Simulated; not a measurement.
# Single-point calculation, with input and output: WCl6

- system: WCl6 (R-3, 7 atoms in the cell)
- method: DFT PBEsol, scalar-relativistic, plane waves, PAW, no spin polarisation

The structure derives from an entry of the Crystallography Open Database. It belongs to a series of runs on one base structure; here: band edges and mean potential of the bulk.

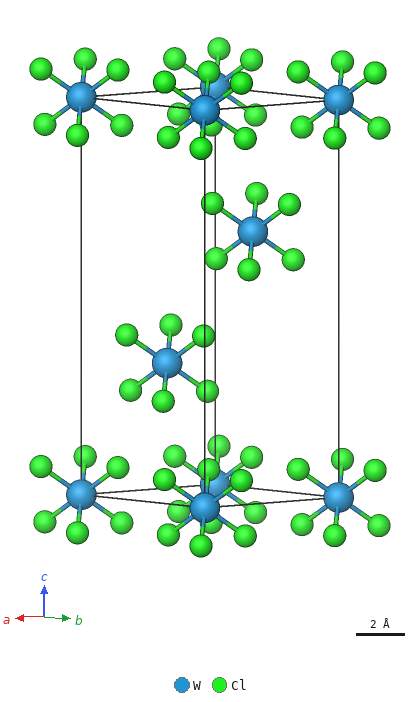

Figure 1. The structure as given in the input (ball-and-stick view of the cell 3 times as large as that of the calculation, set on its symmetry axes, seen at an oblique angle).

## Input
```yaml
crystal:
  lattice:
    - [3.1197259395, 1.8011746109, 5.6224630981]
    - [-3.1197259395, 1.8011746109, 5.6224630981]
    - [0.0, -3.602349222, 5.622463098]
  atoms:
    - { symbol: W, position: [0.0, 0.0, 0.0] }
    - { symbol: Cl, position: [0.3746054805, 0.0844798477, 0.7758603847] }
    - { symbol: Cl, position: [0.7758603847, 0.3746054805, 0.0844798477] }
    - { symbol: Cl, position: [0.0844798477, 0.7758603847, 0.3746054805] }
    - { symbol: Cl, position: [0.6253945195, 0.9155201523, 0.2241396153] }
    - { symbol: Cl, position: [0.2241396153, 0.6253945195, 0.9155201523] }
    - { symbol: Cl, position: [0.9155201523, 0.2241396153, 0.6253945195] }
basis:
  ecutwfc: 420
kpoints:
  mp_grid: { grid: [6, 6, 6] }
  band_path: { path: [VBM, CBM], npoints: 2 }
hamiltonian:
  xc: pbesol
scf:
  occupations: { method: gaussian, width: 0.02 }
output:
  forces: true
  stress: true
  eigenvalues: true
```

Hardware: 2 threads of Arm Neoverse V1, 24 GiB of memory available, shared host.

Run as:
```bash
dft run input.yaml --threads 2 --pin off --max-ram 5632MiB --backend cpu --events-out ev --progress --plain --runs-dir out
```

## Output
```
Engine: dft, aarch64-unknown-linux-gnu
Pseudopotentials: kind: paw
Pseudopotential: W, paw, valence charge 14, recommended cutoff 420 eV (normal), W.paw
Pseudopotential: Cl, paw, valence charge 7, recommended cutoff 420 eV (normal), Cl.paw
Functional definition: PBEsol
  exchange = pbesol_x
  correlation = pbesol_c
Crystal: 7 atoms, lattice volume = 189.561 Å³
Basis set: ecut = 420 eV, 3733 PW (Γ), exchange–correlation on 90×90×90 points (8 copies of the dense FFT grid, shifted against one another)
Bands: 35, of which v1, the nominal top of the filled ones, is band 28 counted from 1 (27 counted from 0)
Symmetry: 6 space group operations
Space group: R-3 (ITA 148), of the structure as read, at distance tolerance 5.7e-5 Å
k-points: 40 of 216
Non-local potential: W, projectors of the file, l = 0: 3, l = 1: 2, l = 2: 2, l = 3: 1
Non-local potential: Cl, projectors of the file, l = 0: 2, l = 1: 2, l = 2: 2
PAW form: soft (Blöchl's): semilocal exchange-correlation on the pseudo side does not see the compensation charge
PAW frozen core: W, regenerated for the run's functional, and the local potential with it (the file was generated under x = pbe(κ = 0.804, μ = 0.2195149727645171), c = pbe(β = 0.06672455060314922))
PAW frozen core: Cl, regenerated for the run's functional, and the local potential with it (the file was generated under x = pbe(κ = 0.804, μ = 0.2195149727645171), c = pbe(β = 0.06672455060314922))
PAW one-centre angular grid: W, 590 points (default); XC on 64 Gauss nodes
PAW one-centre angular grid: Cl, 110 points (default); XC on 64 Gauss nodes
Initial density: superposition of atomic densities (neutral atoms: chi_scale 0, normalization atom), corrected by the library's trained network
Initial wavefunctions: pseudopotential atomic-orbital guess
Functional: x = pbesol(κ = 0.804, μ = 0.12345679012345678), c = pbesol(β = 0.046)
SCF iter   1: F=—  HF=-16627.365122 eV  |F-HF|=—  |Δ(HF+E_count)|=         —  Δρ=5.29e-3  dr2=1.16e-1  ethr=1.77e-3  ⟨swp⟩=8.1  Hψ=6604  notcnv=0
preconditioner: auto → Resta (q_TF=auto, 2.227 Å⁻¹)  ε∞=4.7  [insulator: Δε(μ)=1.561 eV  Ē_g=9.663 eV  σ=0.020 eV  W_gap=1.00  n_scr=32 (ndim 8)  ℏωp=18.7 eV  f_vac=0.074  D(μ)=0.00/eV (n_scr^D=0)  ε∞_Penn≈4.7]
SCF iter   2: F=—  HF=-16627.351167 eV  |F-HF|=—  |Δ(HF+E_count)|=   1.40e-2  Δρ=2.40e-3  dr2=2.63e-2  ethr=2.07e-4  ⟨swp⟩=3.0  Hψ=2564  notcnv=0  defer=80
SCF iter   3: F=—  HF=-16627.347662 eV  |F-HF|=—  |Δ(HF+E_count)|=   3.50e-3  Δρ=1.00e-3  dr2=2.14e-3  ethr=4.70e-5  ⟨swp⟩=2.0  Hψ=2242  notcnv=0  defer=80
SCF iter   4: F=—  HF=-16627.347935 eV  |F-HF|=—  |Δ(HF+E_count)|=   2.73e-4  Δρ=1.78e-4  dr2=6.14e-5  ethr=3.81e-6  ⟨swp⟩=2.0  Hψ=2247  notcnv=0  defer=80
SCF iter   5: F=—  HF=-16627.348058 eV  |F-HF|=—  |Δ(HF+E_count)|=   1.23e-4  Δρ=4.02e-5  dr2=4.53e-6  ethr=1.10e-7  ⟨swp⟩=2.0  Hψ=2026  notcnv=0  defer=80
SCF iter   6: F=—  HF=-16627.348064 eV  |F-HF|=—  |Δ(HF+E_count)|=   6.33e-6  Δρ=1.17e-5  dr2=3.36e-7  ethr=8.09e-9  ⟨swp⟩=2.0  Hψ=2087  notcnv=0  defer=80
SCF iter   7: F=-16627.348065 eV  HF=-16627.348065 eV  |F-HF|=1.62e-8  |Δ(HF+E_count)|=   9.05e-7  Δρ=3.24e-6  dr2=3.68e-8  ethr=1.79e-10  ⟨swp⟩=10.9  Hψ=6757  notcnv=0
SCF 1 converged in 7 iterations: F = -16627.348065 eV  dr2 = 3.68e-8
  greatest PAW one-centre occupation: 1.000 electrons in one spin orbital (limit 2), on the W atom at site 0 (counted from 0), in its partial waves of l = 0
```

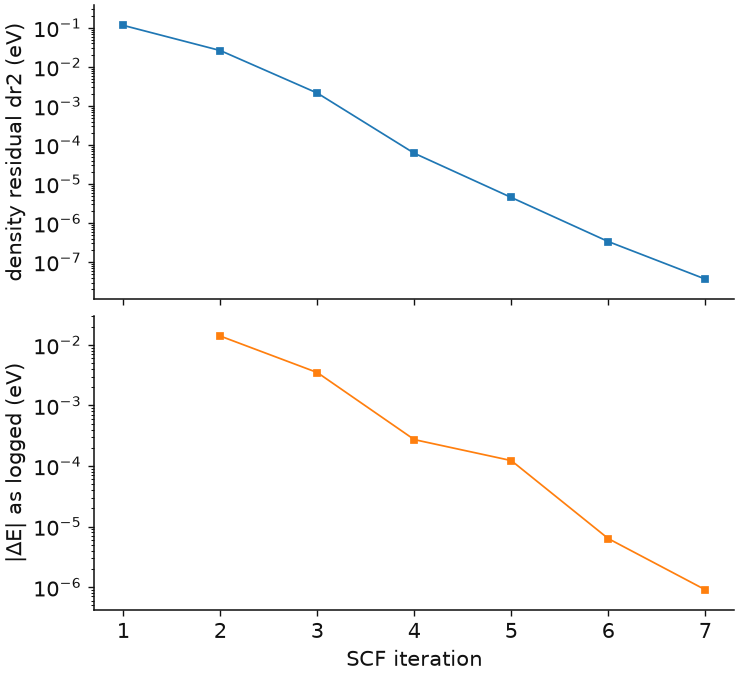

Figure 2. Convergence of the self-consistent field: density residual dr2 and size of the energy change against the SCF iteration. The residual falls at every step.

```
NSCF: frozen V_eff on 40 k-points
NSCF: frozen V_eff on 40 k-points
NSCF: frozen V_eff on 40 k-points
NSCF: frozen V_eff on 40 k-points
NSCF: frozen V_eff on 40 k-points
NSCF: frozen V_eff on 23 k-points
NSCF: frozen V_eff on 13 k-points
NSCF: frozen V_eff on 24 k-points
NSCF: frozen V_eff on 9 k-points
NSCF: frozen V_eff on 14 k-points
NSCF: frozen V_eff on 14 k-points
NSCF: frozen V_eff on 6 k-points
NSCF: frozen V_eff on 3 k-points
SCF converged after 7 iterations
Free energy (F): -16627.348065 eV
Harris-Foulkes:  -16627.348065 eV  (|F-HF|=1.62e-8)
Internal energy: -16627.348065 eV  (E = F + TS)
E sigma→0 (E₀):  -16627.348065 eV
Fermi energy:    2.535998 eV
--- Per-component energies (eV) ---
  E_band       = -518.191470
  E_kinetic    = 1405.940539
  E_local      = -3637.775642  (includes V_loc(G=0)·N_el)
  E_nonlocal   = 174.698443
  E_hartree    = 1302.862614
  E_xc         = -894.980518
  E_vxc        = -958.584693  (∫ρ·V_xc dr)
  E_paw        = -12284.609158  (= ΣΔE_a)
  E_vpaw       = -108.199108  (= ΣTr[D̂ρ^β])
  E_aug_tail   = 0.000512  (compensation charges beyond the density's cutoff)
  E_ewald      = -2694.177240
  E_core_change = 0.692385  (= ΣΔE_core)
  E_smearing   = -0.000000  (= −TS)
  E_closure    = -0.000000  (closes the sum)
  Σ components = -16627.348065   (vs F -16627.348065, Δ=0.00e0)
--- Forces (eV/Å), atoms counted from 1 ---
  atom   1  W      0.00000000     0.00000000     0.00000000
  atom   2  Cl    -0.00147664    -0.00219918    -0.00414843
  atom   3  Cl     0.00264286    -0.00017922    -0.00414843
  atom   4  Cl    -0.00116622     0.00237840    -0.00414843
  atom   5  Cl     0.00147664     0.00219918     0.00414843
  atom   6  Cl    -0.00264286     0.00017922     0.00414843
  atom   7  Cl     0.00116622    -0.00237840     0.00414843
  max |Σ_I F_I| component: 9.32e-18 eV/Å
--- Stress (GPa, compression-positive) ---
       -0.009726       0.000000      -0.000000
       -0.000000      -0.009726       0.000000
       -0.000000       0.000000      -0.029111
  P = ⅓ Tr σ = -0.0162 GPa (-0.162 kbar)
--- Band table (eV; the first three rows and the last of 40) ---
  k-point 0: bands = ["-73.0322", "-37.1737", "-37.1737", "-37.1733", "-12.6856", "-11.7465", "-11.7465", "-11.4926", "-11.4392", "-11.4392", "-2.7026", "-2.0976", "-2.0976", "-1.8933", "-1.6158", "-1.6158", "-0.9063", "-0.9063", "-0.6709", "0.3522", "0.9891", "1.1327", "1.1327", "1.4513", "1.4513", "1.4947", "1.4947", "1.5863", "3.3805", "3.6997", "3.6997", "7.3150", "7.3150", "8.7909", "10.1321"]
  k-point 1: bands = ["-73.0322", "-37.1737", "-37.1737", "-37.1733", "-12.6432", "-11.7567", "-11.7436", "-11.5033", "-11.4763", "-11.4447", "-2.6573", "-2.1260", "-2.0743", "-1.8537", "-1.6691", "-1.6239", "-0.9355", "-0.7458", "-0.5996", "0.4861", "0.9085", "1.0328", "1.1439", "1.1992", "1.3036", "1.4912", "1.5181", "1.6400", "3.4794", "3.6522", "3.7666", "7.2427", "7.3026", "9.1656", "10.4418"]
  k-point 2: bands = ["-73.0322", "-37.1738", "-37.1737", "-37.1733", "-12.5448", "-11.7736", "-11.7355", "-11.6185", "-11.4848", "-11.4475", "-2.5809", "-2.1876", "-2.0695", "-1.8158", "-1.5550", "-1.5024", "-1.0467", "-0.6600", "-0.4195", "0.5388", "0.6281", "0.8376", "1.0247", "1.1350", "1.4083", "1.4446", "1.4950", "1.6011", "3.5012", "3.6168", "3.9296", "7.1252", "7.2996", "10.0889", "10.4110"]
  k-point 39: bands = ["-73.0322", "-37.1737", "-37.1737", "-37.1733", "-12.5158", "-11.7302", "-11.7251", "-11.7251", "-11.4638", "-11.4638", "-2.4288", "-2.1992", "-2.1992", "-1.5117", "-1.4539", "-1.4539", "-0.6914", "-0.6914", "-0.5790", "0.1704", "0.4016", "0.7289", "0.7289", "1.1785", "1.3987", "1.3987", "1.5100", "1.5100", "3.6699", "3.8544", "3.8544", "7.1182", "7.1182", "10.4175", "10.5237"]
```

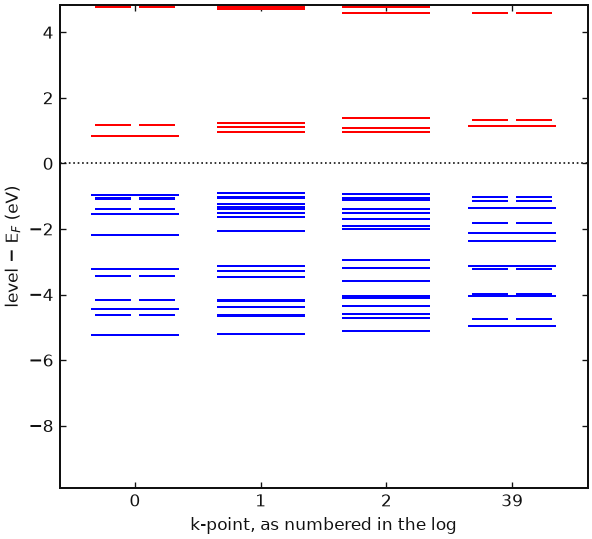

Figure 3. Kohn–Sham levels near the Fermi level (dotted) at the few k-points that the log prints; levels within 0.02 eV of each other stand side by side. Among these points the highest filled and lowest empty levels are 1.74 eV apart; the gap on the full mesh, 1.69 eV, has an edge at a point that isn't printed.

## Summary

```csv
quantity,value
outcome,converged
space group (tolerance 0.01 Å),R-3 (148)
electrons treated,56
free energy,−16627.3481 eV
Fermi energy,2.536 eV
gap on the k-point mesh,1.69 eV
gap on the band path,1.69 eV
pressure,−0.02 GPa
largest force (length of the vector),0.005 eV/Å
wall time,26 s (CPU time 50 s)
peak memory,0.55 GiB
```

Spin–orbit coupling is left out, which matters for W.
